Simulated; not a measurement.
# Charge state −1 of Ta_Si in SiC (P6_3mc)

Aim: the structure, spin and electronic states of Ta_Si in SiC (P6_3mc) with charge −1. The model is a cell of 108 host atoms with 1 Si taken out and 1 Ta put in.

Program: an electronic-structure code. Level of theory: plane-wave PAW DFT, r2SCAN; relaxation and single points of a defect supercell at fixed charge in a uniform background. Results are calculated unless marked as measured.

## Step 1: Set-up

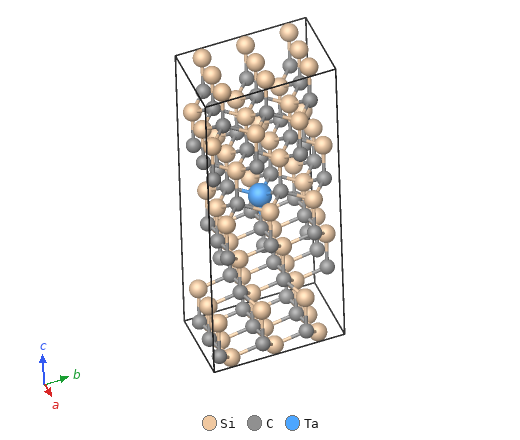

Start, viewed slightly off an axis; silicon light orange, carbon grey, tantalum blue. Some periodic images of atoms are drawn too.

The cell holds 108 atoms: 53 Si, 54 C and 1 Ta. Its edges and angles: a = 9.236 Å, b = 9.236 Å, c = 15.108 Å, α = 90.0°, β = 90.0°, γ = 120.0°. It derives from SiC (space group P6_3mc). Nearest the centre at fractional (0.667, 0.667, 0.500): Ta101 at 0.00 Å, C71 at 1.89 Å, C107 at 1.89 Å, C59 at 1.89 Å, C104 at 1.89 Å, Si77 at 3.08 Å, Si53 at 3.08 Å, Si5 at 3.08 Å. The cell carries charge −1.

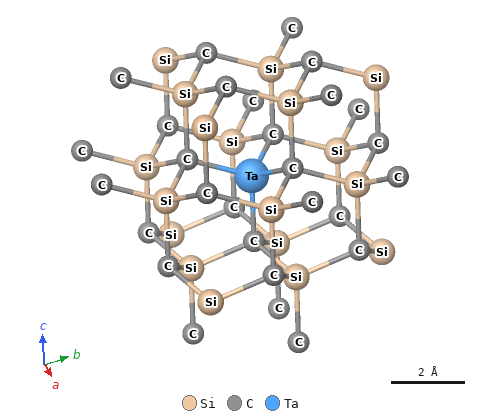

The atoms within 5 Å of the centre.

Known beforehand: the electronic dielectric constant, (7.09, 7.09, 7.35), and the static one, (10.43, 10.43, 10.95), computed on the host (DFPT, PBEsol, on the r2SCAN cell), and a cell off the functional's own equilibrium shifts the ionic part.

The cell's shortest repeat is 9.2 Å.

The total moment is held at 2 μB.

## Step 2: Geometry, r2SCAN

Random displacements of about 0.05 Å break the site symmetry at the start, so that the relaxation can reach a distorted minimum if there is one. Forces are taken at one point at (¼, ¼, ¼). The cell holds 1 electron more than the neutral one, with a uniform background that keeps it neutral on the whole. The moment is locked at 2 μB to get this spin state; other moments, where tried, are runs of their own.

The input, qm1_M2.relax/input.yaml:

```yaml
crystal:
  lattice:
    - [9.23599493, 0.0, 0.0]
    - [-4.61799746, 7.99860624, 0.0]
    - [0.0, 0.0, 15.1078644]
  atoms:
    - { symbol: Si, position: [0.11111111, 0.22222222, 0.8329854] }
    - { symbol: Si, position: [0.22222222, 0.11111111, 0.3329854] }
[... 2 atom lines left out ...]
    - { symbol: Si, position: [0.0, 0.0, 0.49972248] }
[... 2 atom lines left out ...]
    - { symbol: C, position: [0.0, 0.0, 0.37436694] }
[... 2 atom lines left out ...]
    - { symbol: C, position: [0.22222222, 0.11111111, 0.54152848] }
[... 2 atom lines left out ...]
    - { symbol: Si, position: [0.22222222, 0.44444444, 0.3329854] }
    - { symbol: Si, position: [0.22222222, 0.44444444, 0.66650102] }
[... 7 atom lines left out ...]
    - { symbol: C, position: [0.22222222, 0.44444444, 0.54152848] }
[... 5 atom lines left out ...]
    - { symbol: Si, position: [0.0, 0.66666667, 0.49972248] }
[... 2 atom lines left out ...]
    - { symbol: C, position: [0.0, 0.66666667, 0.37436694] }
    - { symbol: C, position: [0.11111111, 0.88888889, 0.70799668] }
[... 1 atom line left out ...]
    - { symbol: C, position: [0.22222222, 0.77777778, 0.54152848] }
[... 5 atom lines left out ...]
    - { symbol: Si, position: [0.33333333, 0.0, 0.49972248] }
[... 3 atom lines left out ...]
    - { symbol: C, position: [0.44444444, 0.22222222, 0.70799668] }
[... 1 atom line left out ...]
    - { symbol: C, position: [0.55555556, 0.11111111, 0.54152848] }
[... 2 atom lines left out ...]
    - { symbol: Si, position: [0.55555556, 0.44444444, 0.3329854] }
    - { symbol: Si, position: [0.55555556, 0.44444444, 0.66650102] }
[... 1 atom line left out ...]
    - { symbol: Si, position: [0.33333333, 0.33333333, 0.49972248] }
[... 2 atom lines left out ...]
    - { symbol: C, position: [0.33333333, 0.33333333, 0.37436694] }
    - { symbol: C, position: [0.44444444, 0.55555556, 0.70799668] }
    - { symbol: C, position: [0.55555556, 0.44444444, 0.20799668] }
    - { symbol: C, position: [0.55555556, 0.44444444, 0.54152848] }
[... 2 atom lines left out ...]
    - { symbol: Si, position: [0.55555556, 0.77777778, 0.3329854] }
    - { symbol: Si, position: [0.55555556, 0.77777778, 0.66650102] }
[... 1 atom line left out ...]
    - { symbol: Si, position: [0.33333333, 0.66666667, 0.49972248] }
[... 2 atom lines left out ...]
    - { symbol: C, position: [0.33333333, 0.66666667, 0.37436694] }
    - { symbol: C, position: [0.44444444, 0.88888889, 0.70799668] }
    - { symbol: C, position: [0.55555556, 0.77777778, 0.20799668] }
    - { symbol: C, position: [0.55555556, 0.77777778, 0.54152848] }
[... 2 atom lines left out ...]
    - { symbol: Si, position: [0.88888889, 0.11111111, 0.3329854] }
    - { symbol: Si, position: [0.88888889, 0.11111111, 0.66650102] }
[... 1 atom line left out ...]
    - { symbol: Si, position: [0.66666667, 0.0, 0.49972248] }
[... 2 atom lines left out ...]
    - { symbol: C, position: [0.66666667, 0.0, 0.37436694] }
[... 2 atom lines left out ...]
    - { symbol: C, position: [0.88888889, 0.11111111, 0.54152848] }
[... 2 atom lines left out ...]
    - { symbol: Si, position: [0.88888889, 0.44444444, 0.3329854] }
    - { symbol: Si, position: [0.88888889, 0.44444444, 0.66650102] }
[... 1 atom line left out ...]
    - { symbol: Si, position: [0.66666667, 0.33333333, 0.49972248] }
[... 2 atom lines left out ...]
    - { symbol: C, position: [0.66666667, 0.33333333, 0.37436694] }
    - { symbol: C, position: [0.77777778, 0.55555556, 0.70799668] }
[... 1 atom line left out ...]
    - { symbol: C, position: [0.88888889, 0.44444444, 0.54152848] }
[... 2 atom lines left out ...]
    - { symbol: Si, position: [0.88888889, 0.77777778, 0.3329854] }
    - { symbol: Si, position: [0.88888889, 0.77777778, 0.66650102] }
[... 1 atom line left out ...]
    - { symbol: Ta, position: [0.66666667, 0.66666667, 0.49972248] }
[... 2 atom lines left out ...]
    - { symbol: C, position: [0.66666667, 0.66666667, 0.37436694] }
    - { symbol: C, position: [0.77777778, 0.88888889, 0.70799668] }
    - { symbol: C, position: [0.88888889, 0.77777778, 0.20799668] }
    - { symbol: C, position: [0.88888889, 0.77777778, 0.54152848] }
    - { symbol: C, position: [0.77777778, 0.88888889, 0.04152848] }
  host:
    repeats: [3, 3, 1]
    atoms:
      - { symbol: Si, position: [0.33333333, 0.66666667, 0.8329854] }
      - { symbol: Si, position: [0.66666667, 0.33333333, 0.3329854] }
      # ... 10 more atoms of the perfect host
total_charge: -1
basis:
  ecutwfc: 500
  xc_grid: 2
hamiltonian:
  xc: r2scan
  pseudopotentials: { kind: paw, paw: { folder: soft_1 } }
kpoints:
  mp_grid: { grid: [1, 1, 1], shift: [0.25, 0.25, 0.25] }
magnetization:
  spin_polarized: true
  initial_magnetization: 2
  spin_locking: { lock_magnetization: hard }
scf:
  occupations: { method: fixed }
  max_iter: 80
output:
  forces: true
  charged_corrections:
    epsilon: [7.09, 7.09, 7.35]
    static_epsilon: [10.43, 10.43, 10.95]
    defect_position: [0.666667, 0.666667, 0.499722]
relax:
  f_tol: 0.02
  max_steps: 80
  random_displacement: { amplitude: 0.05, seed: 2108 }
checkpoint:
  write: "../qm1_M2.relax.run"
  compress: false
  write_wavefunctions: true
  write_every: 100000
```

On the command line:

```
dft run input.yaml --threads 4 --pin off --max-ram 15073MiB --backend cpu --events-out ev --progress --plain --runs-dir out
```

Numbers of over 12 decimals in the logs are rounded to 6 here.

Output:

```text
[... repeated set-up lines and file paths are left out, and long positions are rounded to six places ...]
Warning: This run holds its total moment fixed (magnetization.spin_locking.lock_magnetization: hard) and mixes its density by anderson or broyden (scf.mixing.algorithm, typed or taken by auto). [...]
Engine: dft, aarch64-unknown-linux-gnu
Pseudopotentials: kind: paw
Pseudopotential: Si, paw, valence charge 4, recommended cutoff 500 eV (meta_gga), soft_1/Si.paw
Pseudopotential: C, paw, valence charge 4, recommended cutoff 500 eV (meta_gga), soft_1/C.paw
Pseudopotential: Ta, paw, valence charge 13, recommended cutoff 500 eV (meta_gga), soft_1/Ta.paw
Functional definition: r2SCAN
  parameter k0 = 0.174
  parameter k1 = 0.065
  parameter a1 = 4.9479
  exchange = r2scan_x(k0 = k0, k1 = k1, a1 = a1)
  correlation = r2scan_c
Crystal: 108 atoms, lattice volume = 1116.095 Å³
Basis set: ecut = 500 eV, 28399 PW (Γ), exchange–correlation on 144×144×240 points (8 copies of the dense FFT grid, shifted against one another)
Bands: 330, of which v1, the nominal top of the filled ones, is band 221 counted from 1 (220 counted from 0)
Symmetry: 1 space group operations
k-points: 1
Non-local potential: Si, projectors of the file, l = 0: 2, l = 1: 2, l = 2: 1
Non-local potential: C, projectors of the file, l = 0: 2, l = 1: 2, l = 2: 1
Non-local potential: Ta, projectors of the file, l = 0: 3, l = 1: 2, l = 2: 2, l = 3: 1
PAW form: soft (Blöchl's): semilocal exchange-correlation on the pseudo side does not see the compensation charge
PAW frozen core: Si, regenerated for the run's functional (the file was generated under x = pbe(κ = 0.804, μ = 0.219515), c = pbe(β = 0.066725))
PAW frozen core: C, regenerated for the run's functional (the file was generated under x = pbe(κ = 0.804, μ = 0.219515), c = pbe(β = 0.066725))
PAW frozen core: Ta, regenerated for the run's functional (the file was generated under x = pbe(κ = 0.804, μ = 0.219515), c = pbe(β = 0.066725))
PAW one-centre angular grid: Si, 302 points (default); XC on 160 Gauss nodes
PAW one-centre angular grid: C, 302 points (default); XC on 219 of its mesh's 2255 points in the sphere
PAW one-centre angular grid: Ta, 590 points (default); XC on 160 Gauss nodes
Initial density: superposition of atomic densities (chi_scale 0.1, normalization cell, long waves kept (reshape's long-wave potential 0.50 eV rms))
Starting moments: Σ|m| = 2 μB on 108 of 108 sites
Initial wavefunctions: pseudopotential atomic-orbital guess
Functional: x = r2scan, c = r2scan; τ floored in thin density (d = 2e-4 eV/Å³)
SCF iter   1: F=—  HF=-57497.994591 eV  |F-HF|=—  |Δ(HF+E_count)|=         —  Δρ=7.27e-2 (↑7.27e-2 ↓7.20e-2)  dr2=3.12e2  dr2_τ=7.77e0  dr2_m=4.62e-1  M=2.000 μB ∫|m|=2.028 μB  β_m=1.20  ethr=3.10e-3  ⟨swp⟩=5.0  Hψ=2248  notcnv=0  defer=212
preconditioner: auto → Resta (q_TF=auto, 2.338 Å⁻¹)  ε∞=3.9  [insulator: Δε(μ)=0.735 eV  Ē_g=13.623 eV  n_scr=244 (ndim 8)  ℏωp=23.2 eV  f_vac=0.000  ε∞_Penn≈3.9]
spin=Collinear: Resta preconditioning applied to the charge; magnetization (m = ρ↑ − ρ↓) channel mixes plain (no charge-response kernel on spin).
SCF iter   2: F=—  HF=-57438.093202 eV  |F-HF|=—  |Δ(HF+E_count)|=    5.99e1  Δρ=4.25e-2 (↑4.19e-2 ↓4.25e-2)  dr2=1.03e2  dr2_τ=4.00e-1  dr2_m=2.36e-2  M=2.000 μB ∫|m|=2.131 μB  β_m=1.20  ethr=3.10e-3  ⟨swp⟩=3.0  Hψ=1138  notcnv=0  defer=210  κ⁻¹=1.0e0(r=1)
SCF iter   3: F=—  HF=-57420.319996 eV  |F-HF|=—  |Δ(HF+E_count)|=    1.78e1  Δρ=1.81e-2 (↑1.81e-2 ↓1.59e-2)  dr2=1.38e1  dr2_τ=1.12e-1  dr2_m=2.39e-1  M=2.000 μB ∫|m|=2.397 μB  β_m=1.20  ethr=3.10e-3  ⟨swp⟩=3.5  Hψ=1365  notcnv=0  defer=210  κ⁻¹=7.9e-2(r=2)
SCF iter   4: F=—  HF=-57420.523085 eV  |F-HF|=—  |Δ(HF+E_count)|=   2.03e-1  Δρ=1.29e-2 (↑1.29e-2 ↓1.27e-2)  dr2=6.14e0  dr2_τ=2.55e-2  dr2_m=1.10e-2  M=2.000 μB ∫|m|=2.166 μB  β_m=1.20  ethr=3.10e-3  ⟨swp⟩=2.5  Hψ=679  notcnv=0  defer=213  κ⁻¹=1.4e-2(r=3)
SCF iter   5: F=—  HF=-57420.927081 eV  |F-HF|=—  |Δ(HF+E_count)|=   4.04e-1  Δρ=6.65e-3 (↑6.65e-3 ↓6.61e-3)  dr2=1.47e0  dr2_τ=1.11e-2  dr2_m=4.96e-3  M=2.000 μB ∫|m|=2.140 μB  β_m=1.20  ethr=1.39e-3  ⟨swp⟩=4.0  Hψ=808  notcnv=0  defer=212  κ⁻¹=2.1e-3(r=4)
SCF iter   6: F=—  HF=-57421.089539 eV  |F-HF|=—  |Δ(HF+E_count)|=   1.62e-1  Δρ=3.54e-3 (↑3.47e-3 ↓3.54e-3)  dr2=3.24e-1  dr2_τ=1.93e-3  dr2_m=6.45e-3  M=2.000 μB ∫|m|=2.165 μB  β_m=1.20  ethr=3.32e-4  ⟨swp⟩=2.5  Hψ=578  notcnv=0  defer=212  κ⁻¹=9.8e-4(r=5)
SCF iter   7: F=—  HF=-57421.143804 eV  |F-HF|=—  |Δ(HF+E_count)|=   5.43e-2  Δρ=1.39e-3 (↑1.37e-3 ↓1.39e-3)  dr2=8.56e-2  dr2_τ=4.51e-4  dr2_m=4.89e-4  M=2.000 μB ∫|m|=2.161 μB  β_m=1.20  ethr=7.34e-5  ⟨swp⟩=3.0  Hψ=901  notcnv=0  defer=214  κ⁻¹=3.1e-4(r=6)
SCF iter   8: F=—  HF=-57421.153563 eV  |F-HF|=—  |Δ(HF+E_count)|=   9.76e-3  Δρ=4.68e-4 (↑4.68e-4 ↓4.46e-4)  dr2=2.04e-2  dr2_τ=6.11e-5  dr2_m=3.24e-4  M=2.000 μB ∫|m|=2.154 μB  β_m=1.20  ethr=1.94e-5  ⟨swp⟩=3.0  Hψ=901  notcnv=0  defer=214  κ⁻¹=4.6e-5(r=7)
SCF iter   9: F=—  HF=-57421.154391 eV  |F-HF|=—  |Δ(HF+E_count)|=   8.28e-4  Δρ=3.22e-4 (↑3.22e-4 ↓3.10e-4)  dr2=3.50e-3  dr2_τ=4.03e-5  dr2_m=1.08e-4  M=2.000 μB ∫|m|=2.154 μB  β_m=1.20  ethr=4.61e-6  ⟨swp⟩=3.0  Hψ=743  notcnv=0  defer=214  κ⁻¹=8.6e-6(r=8)
[...]
relax step   9: F+E_penalty+E_count = -57426.41368139 eV  Δ(F+E_penalty+E_count) = -2.294e-4 eV  max|allowed force component| = 9.647e-3 eV/Å  Δτ_max = 0.0079 Å  (10 SCF iters, accepted)
NSCF: frozen V_eff on 1 k-points
the band table was solved once a step of the walk had ended and its energy, with any forces and stress, was formed, with the checks that follow a solve (3474 applications of the Hamiltonian). They found nothing against the state; [...]
iter 1 solved again at ethr=2.83e-12 eV; its pass at ethr=3.10e-3 eV (dr2=1.25e-8 eV) is discarded
SCF iter   1: F=—  HF=-57426.413681 eV  |F-HF|=—  |Δ(HF+E_count)|=         —  Δρ=6.32e-7 (↑6.32e-7 ↓6.07e-7)  dr2=1.24e-8  dr2_τ=1.99e-10  dr2_m=3.83e-10  M=2.000 μB ∫|m|=2.210 μB  β_m=1.20  ethr=2.83e-12  ⟨swp⟩=1.0  Hψ=1834  notcnv=0
SCF iter   2: F=-57426.413681 eV  HF=-57426.413681 eV  |F-HF|=3.86e-10  |Δ(HF+E_count)|=   1.70e-9  Δρ=4.65e-7 (↑4.65e-7 ↓4.41e-7)  dr2=6.83e-9  dr2_τ=6.88e-11  dr2_m=3.21e-11  M=2.000 μB ∫|m|=2.210 μB  ethr=2.80e-12  ⟨swp⟩=2.5  Hψ=1111  notcnv=0
SCF 10 converged in 2 iterations: F = -57426.413681 eV  dr2 = 6.83e-9
NSCF: frozen V_eff on 1 k-points
the band table was solved once a step of the walk had ended and its energy, with any forces and stress, was formed, with the checks that follow a solve (2133 applications of the Hamiltonian). They found nothing against the state; [...]
SCF converged after 2 iterations
Stability not checked: this state was not tested for a lower state beside it, because the mixer in use, unlike msr1, does not test its closes by its own steps (another_mixer; see scf.mixing.algorithm and scf.lower_state_search)
Magnetization: 2.0000 μB (222.0000 up, 220.0000 down)
Absolute magnetization: 2.2142 μB (∫|ρ↑−ρ↓|, with the PAW one-centre terms)
Spin contamination: 0.0066 ħ² per cell (⟨S²⟩ above its minimum at these occupations)
Per-site moments (μB) at R_I (Å): [(0.00113365, 0.776470), (0.002171, 0.775706), (0.00454391, 0.775686), [... 105 left out ...]
Free energy (F): -57426.413681 eV
Harris-Foulkes:  -57426.413681 eV  (|F-HF|=3.86e-10)
Internal energy: -57426.413681 eV  (E = F + TS)
E sigma→0 (E₀):  -57426.413681 eV
Fermi energy:    12.059184 (↑ 12.059184, ↓ 9.263860) eV
--- Per-component energies (eV) ---
  E_band       = 1206.617708
  E_kinetic    = 7596.442604
  E_local      = -6296.206817  (includes V_loc(G=0)·N_el)
  E_nonlocal   = 2353.946454
  E_hartree    = 2223.195852
  E_xc         = -5745.790344
  E_vxc        = -6592.519393  (∫ρ·V_xc dr)
  E_paw        = -41291.000019  (= ΣΔE_a)
  E_vpaw       = -609.605139  (= ΣTr[D̂ρ^β])
  E_aug_tail   = 0.000847  (compensation charges beyond the density's cutoff)
  E_vtau       = 308.168745  (kinetic-family band-sum trace: ∫τ·v_τ [+ j·A + Jᵃ·Aᵃ] dr)
  E_ewald      = -16260.856977
  E_core_change = -6.145282  (= ΣΔE_core)
  E_smearing   = -0.000000  (= −TS)
  E_closure    = 0.000000  (closes the sum)
  E_deformation_potential = -18.294778  (in the stress; not in F)
  Σ components = -57426.413681   (vs F -57426.413681, Δ=0.00e0)
--- Forces (eV/Å), atoms counted from 1 ---
  atom   1  Si     0.00107830    -0.00011060    -0.00105538
  atom   2  Si     0.00156229     0.00096412    -0.00085496
  [... 2 atoms left out ...]
  atom   5  Si    -0.00425297     0.00025595    -0.00259795
  [... 47 atoms left out ...]
  atom  53  Si    -0.00082765     0.00394991    -0.00091842
  [... 5 atoms left out ...]
  atom  59  C     -0.00356373    -0.00147373    -0.00095269
  [... 5 atoms left out ...]
  atom  65  Si     0.00930590     0.00119169     0.00128018
  [... 5 atoms left out ...]
  atom  71  C     -0.00963071    -0.00097456     0.00101848
  [... 5 atoms left out ...]
  atom  77  Si     0.00410555    -0.00206199    -0.00277880
  [... 11 atoms left out ...]
  atom  89  Si     0.00034375    -0.00225281    -0.00034306
  [... 11 atoms left out ...]
  atom 101  Ta     0.00280201     0.00461954    -0.00281337
  [... 2 atoms left out ...]
  atom 104  C     -0.00113856    -0.00329252    -0.00053144
  [... 2 atoms left out ...]
  atom 107  C     -0.00211364     0.00354252    -0.00234549
  [... 1 atom left out ...]
  max |Σ_I F_I| component: 6.90e-2 eV/Å
--- Charged-cell corrections in eV (Makov–Payne, q = -1.000 e, ε = [10.430, 10.430, 10.950]) ---
  F (periodic)     = -57426.413681  (uncorrected; the corrections below are reported, never added to it)
  E_corr1          = +0.166523  (monopole, q²α_M/2ε̄L, of the cell on which ε is isotropic)
  F Makov-Payne    = -57426.247159  (F + E_corr1; no measured alignment; for a localised charge, not one spread in a band: unchecked)
  no potential alignment in this run, which stands beside a crystal: run the host's input off dft write-host-input, and read the two finished runs by dft place-levels (neither reads a slab, a wire or a sheet, whose cell leaves a vacuum)
--- Band table (eV) ---
  k-point 0 ↑: bands = ["-58.7599", "-24.9405", "-24.9124", "-24.8512", [... 322 left out ...] "18.2769", "18.3154", "18.3338", "18.3592"]
  k-point 0 ↓: bands = ["-58.4758", "-24.7466", "-24.4009", "-24.3051", [... 322 left out ...] "18.3025", "18.3417", "18.3680", "18.3952"]
--- Relaxed structure (9 steps of the walk, 9 accepted, 0 SCFs on fresh bases) ---
  F+E_penalty+E_count = -57426.41368139 eV   max|allowed force component| = 9.647e-3 eV/Å
  atoms:
    - { symbol: Si, position: [0.112275, 0.221195, 0.832936] }
    - { symbol: Si, position: [0.221742, 0.112602, 0.332693] }
    [... 2 atoms left out ...]
    - { symbol: Si, position: [0.002809, 0.001629, 0.500262] }
    [... 47 atoms left out ...]
    - { symbol: Si, position: [0.332721, 0.331235, 0.500168] }
    [... 5 atoms left out ...]
    - { symbol: C, position: [0.548925, 0.428070, 0.546037] }
    [... 5 atoms left out ...]
    - { symbol: Si, position: [0.330174, 0.667630, 0.500034] }
    [... 5 atoms left out ...]
    - { symbol: C, position: [0.546909, 0.788135, 0.545729] }
    [... 5 atoms left out ...]
    - { symbol: Si, position: [0.666668, 0.004328, 0.500022] }
    [... 11 atoms left out ...]
    - { symbol: Si, position: [0.665711, 0.332230, 0.499483] }
    [... 11 atoms left out ...]
    - { symbol: Ta, position: [0.664980, 0.669023, 0.499588] }
    [... 2 atoms left out ...]
    - { symbol: C, position: [0.664704, 0.669265, 0.363288] }
    [... 2 atoms left out ...]
    - { symbol: C, position: [0.905551, 0.785126, 0.546231] }
    [... 1 atom left out ...]
```

Elapsed: 13 min, on 4 threads of Arm Neoverse V1, shared host; peak memory 5.4 GiB; 51 min of CPU time.

(Part 1 of 2 ends here.)

[Logs are printed without paths, hosts, clocks, repeated set-up lines and the standing remarks that a program may print on its own settings, such as how far it seeks lower states.]

[Hosts, paths, dates, database ids (printed as entryN), source tags and the programs' standing remarks are cut or masked in the printed files.]

[A defect's name tells the site on which it was built; relaxed atoms can leave that site.]

[For some hosts the program warned that the k-mesh of the response run may be too coarse for force constants and the static dielectric constant; such warnings are not shown here.]
